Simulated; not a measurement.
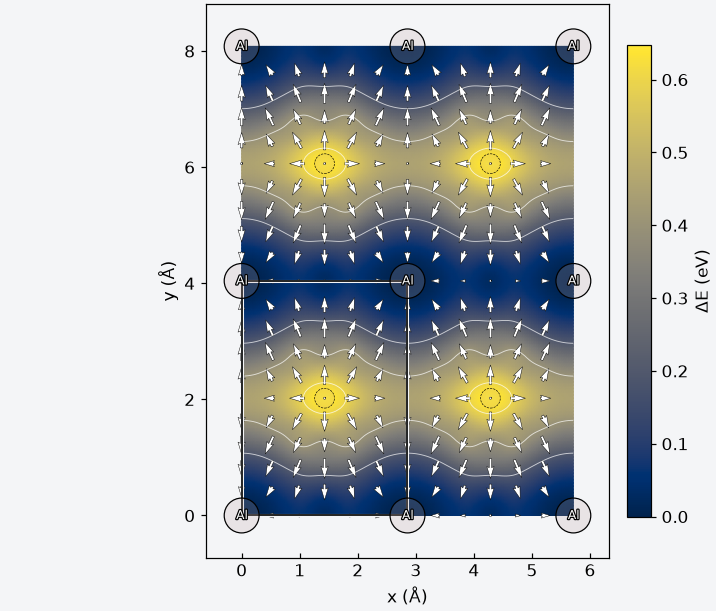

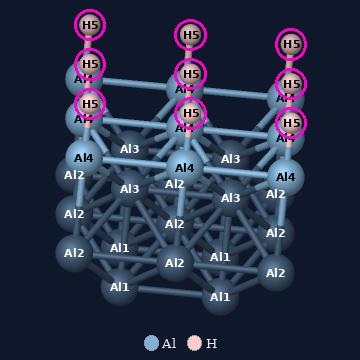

Energy landscape of H on an Al(110) slab cut from the Fm-3m phase, its upper half relaxed before the scan (4 atoms of substrate and one adsorbate in a 1 × 1 cell). H is moved over the surface cell; relaxed at each place: the height of the adsorbate's atoms; substrate rigid; the origin of the map has the adsorbate above Al4. Places are given modulo a cell vector. The map is drawn in real space over the plane of the surface. The scan uses a 6 × 10 grid; 24 points were computed and 36 follow by symmetry. Energies are in eV, from the lowest grid point. With one adsorbate in each 1 × 1 cell, its nearest image is 2.9 Å away, so neighbouring adsorbates interact. These are results of DFT PBE, scalar-relativistic, plane waves, PAW, not measurements. Settings: cutoff 420 eV, k-mesh 9×7×1, gaussian smearing 0.1 eV, no spin polarisation.

Drawn: a smooth colour map with a few white contour lines, arrows along the force (downhill), their lengths compressed, labelled circles for the atoms of the top layer and small ones for the second layer, the outline of one cell of the 2 × 2 shown. Between grid points the surface is interpolated. The second picture is the structure at the lowest point; rings mark the moved atoms.

**What does the map say about the system?**

The lowest grid point is at the top site over a surface Al atom, (0/6, 0/10) of the cell vectors. There is a further well near a bridge site between two Al atoms, (3/6, 0/10) of the cell vectors (0.031 eV above the lowest at that grid point). The highest grid point, a fourfold hollow over a second-layer Al atom, (3/6, 5/10) of the cell vectors, lies 0.647 eV above the lowest. On the interpolated surface the easiest way out of the lowest well to the well at a bridge site between two Al atoms, (3/6, 0/10) of the cell vectors passes a barrier of about 0.063 eV. At the lowest point the adsorbate has 1 Al at 1.60 Å as nearest neighbours, at the highest 1 Al at 1.76 Å. Its relaxed height above the top atom is 1.60 Å at the lowest and 0.42 Å at the highest point.

Grid values (eV):

```tsv
second ↓, first →	0/6	1/6	2/6	3/6	4/6	5/6
9/10	0.027	0.052	0.106	0.090	0.106	0.052
8/10	0.111	0.146	0.234	0.255	0.234	0.146
7/10	0.253	0.299	0.401	0.381	0.401	0.299
6/10	0.394	0.424	0.480	0.547	0.480	0.424
5/10	0.450	0.476	0.574	0.647	0.574	0.476
4/10	0.394	0.424	0.480	0.547	0.480	0.424
3/10	0.253	0.299	0.401	0.381	0.401	0.299
2/10	0.111	0.146	0.234	0.255	0.234	0.146
1/10	0.027	0.052	0.106	0.090	0.106	0.052
0/10	0.000	0.021	0.062	0.031	0.062	0.021
```

The input of one point:

```yaml
crystal:
  lattice:
    - [2.8567582918, 0.0, 0.0]
    - [0.0, 4.0400663207, 0.0]
    - [0.0, 0.0, 19.7432786849]
  atoms:
    - { symbol: Al, position: [0.5, 0.5, 0.2026005946] }
    - { symbol: Al, position: [0.0, 0.0, 0.2749482107] }
    - { symbol: Al, position: [0.5, 0.5, 0.3495466413] }
    - { symbol: Al, position: [0.0, 0.0, 0.4175232907] }
    - { symbol: H, position: [0.0, 0.0, 0.4945115166] }
basis:
  ecutwfc: 420
kpoints:
  mp_grid: { grid: [9, 7, 1] }
hamiltonian:
  xc: pbe
  pseudopotentials: { kind: paw, paw: { folder: soft_1 } }
scf:
  occupations: { method: gaussian, width: 0.1 }
output:
  forces: true
  eigenvalues: true
relax:
  adjacent_minimum: "off"
  f_tol: 0.025
  max_steps: 16
  constraints: [{ sites: [0, 1, 2, 3] }, { sites: [4], fix: xy }]
efield:
  axis: 3
  dipole_correction: true
  ramp_width: 0.04
```

Each point was launched as `dft run input.yaml --threads 1 --pin off --max-ram 3072MiB --backend cpu --events-out ev --progress --plain --runs-dir out`. The whole map (24 points run) took 13 min on 1 thread of Arm Neoverse V1, on a shared host.
